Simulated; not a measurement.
Related calculations, starting from Ta2O5 (Pmmn).

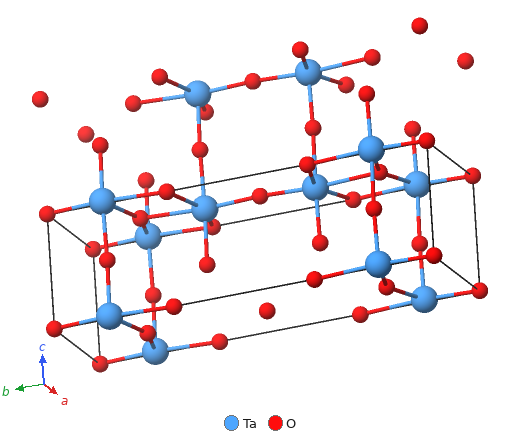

The structure (tantalum blue, oxygen red). Bonds to atoms that aren't drawn are left out. 1×1×2 cells are drawn. Some periodic images of atoms are drawn too.

```xyz
14
Lattice="3.8409 0.0000 0.0000 0.0000 13.0373 0.0000 0.0000 0.0000 3.8742" Properties=species:S:1:pos:R:3 pbc="T T T"
Ta    0.0000    1.9008    0.0880
Ta    1.9204    4.6179    3.7862
Ta    1.9204    8.4195    3.7862
Ta    0.0000   11.1365    0.0880
O     1.9204    2.4148    0.0080
O     0.0000    4.1038    3.8662
O     0.0000    8.9335    3.8662
O     1.9204   10.6225    0.0080
O     0.0000   11.0957    1.9667
O     1.9204    8.4603    1.9075
O     1.9204    4.5770    1.9075
O     1.9204    6.5187    3.8548
O     0.0000    0.0000    0.0194
O     0.0000    1.9416    1.9667
```

The cell and positions are those that the Materials Project relaxed with its own functionals (PBE, PBE+U or r2SCAN), kept fixed. Spin-orbit coupling is left out unless a run names it.

G0W0 on LDA, 4×2×4 mesh, hard PAW files, bands and screening cutoff raised together. Program: an electronic-structure code.

```tsv
run	1000 / bands	G0W0 gap (eV)
2724 bands, 330 eV	0.3671	3.849
1721 bands, 240 eV	0.5811	3.787
524 bands, 100 eV	1.908	3.614
```

**Question.** Fit the values against 1000 / bands by a straight line and predict the withheld run, 975 bands, 160 eV (1000 / bands = 1.026). How good is the prediction?

Least squares: the means are x = 0.9522 and y = 3.750 eV; Σ(x − x̄)(y − ȳ) = -0.2014 and Σ(x − x̄)² = 1.394, so the slope is -0.1444.

G0W0: 3.887 −0.1444 x eV, with an r.m.s. residual of 0.013 eV. It predicts 3.739 eV; the run gave 3.691 eV, a miss of −0.048 eV, 20 % of the range of the series. The form is too simple for this series.

With all rows in place the slope between neighbours lies between -0.2903 and -0.08703, so the series is no line and its intercept is not to be trusted; the two rows nearest to it give 3.955 eV.

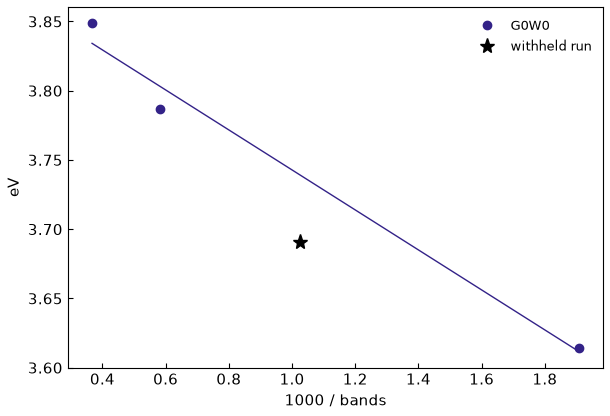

The fit and the withheld run.

Limits: not at the basis limit; no spin-orbit coupling; coarse k mesh.

[Paths, hosts, dates, memory and timing lines, banners, echoed tables and standing remarks are left out of the program output.]

Wall times in the study that this comes from, which may hold more runs than are used here (G0W0, LDA, Ta2O5, 14 atoms, k-mesh 4×2×4, cutoff 930 eV, contour deformation), all on 1 × NVIDIA H100 80GB HBM3 (shared by up to 3 runs) with 4 threads of AMD EPYC 7R13 (Zen 3), shared host:

| empty bands | screening cutoff | wall time |
| --- | --- | --- |
| 440 | 100 eV | 68 s |
| 891 | 160 eV | 2.2 min |
| 1637 | 240 eV | 7.4 min |
| 2640 | 330 eV | 14 min |

[Logs are printed without paths, hosts, clocks, repeated set-up lines and the standing remarks that a program may print on its own settings, such as how far it seeks lower states.]

[Runs of the session that timed out or met a known fault of the program may be left out.]

[Cells called generated may have been cut or substituted from an entry of the Crystallography Open Database or the Materials Project.]

[Hosts, paths, dates, database ids (printed as entryN), source tags and the programs' standing remarks are cut or masked in the printed files.]
